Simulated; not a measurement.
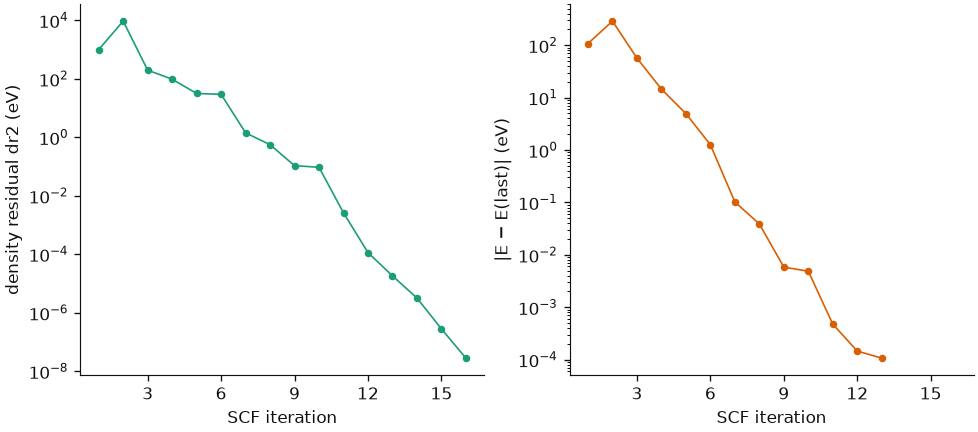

The plot shows the SCF iterations of a calculation: density residual dr2, distance of the Harris–Foulkes energy from its last value. Energy differences below 3 × 10⁻⁶ eV aren't drawn. The starting density is a sum of atomic densities corrected by a trained network.

Al2Ga3Sb5 (10 atoms in the cell, total charge +10), run with an electronic-structure code.

```
crystal:
  lattice:
    - [2.1991586418, 1.2696848338, 17.9464928573]
    - [-2.1991586418, 1.2696848338, 17.9464928573]
    - [0.0, -2.5393696677, 17.9464928573]
  atoms:
    - { symbol: Al, position: [8.52963e-05, 8.52963e-05, 8.52963e-05] }
    - { symbol: Al, position: [0.2000587046, 0.2000587046, 0.2000587046] }
    - { symbol: Ga, position: [0.4000782267, 0.4000782267, 0.4000782267] }
    - { symbol: Ga, position: [0.7999135648, 0.7999135648, 0.7999135648] }
    - { symbol: Ga, position: [0.5999700749, 0.5999700749, 0.5999700749] }
    - { symbol: Sb, position: [0.3500126825, 0.3500126825, 0.3500126825] }
    - { symbol: Sb, position: [0.7500043912, 0.7500043912, 0.7500043912] }
    - { symbol: Sb, position: [0.1499389292, 0.1499389292, 0.1499389292] }
    - { symbol: Sb, position: [0.5499630689, 0.5499630689, 0.5499630689] }
    - { symbol: Sb, position: [0.9499750609, 0.9499750609, 0.9499750609] }
basis:
  ecutwfc: 420
kpoints:
  mp_grid: { grid: [12, 12, 12] }
hamiltonian:
  xc: pbe
scf:
  occupations: { method: gaussian, width: 0.01 }
  max_iter: 75
output:
  forces: true
  eigenvalues: true
  stress: true
total_charge: 10
```

Run as:
```bash
dft run input.yaml --threads 4 --pin off --max-ram 8192MiB --backend cpu --events-out ev --progress --plain --runs-dir out
```

How did this run end?

Answer. It converged, after 16 iterations. The residual comes down, with one marked jump up, by a factor of about 9, at step 2.

Is anything amiss with this input?

Answer. The input holds a fault (a charge that the system can't hold). The SCF closed all the same, which doesn't make the results meaningful for the real system.

The run behind this (10 atoms in its input) took 3.4 min of wall time on 4 threads of Intel Xeon Platinum 8488C (Sapphire Rapids), with a peak memory of 2.5 GiB. The host was shared, and the program was a development build.
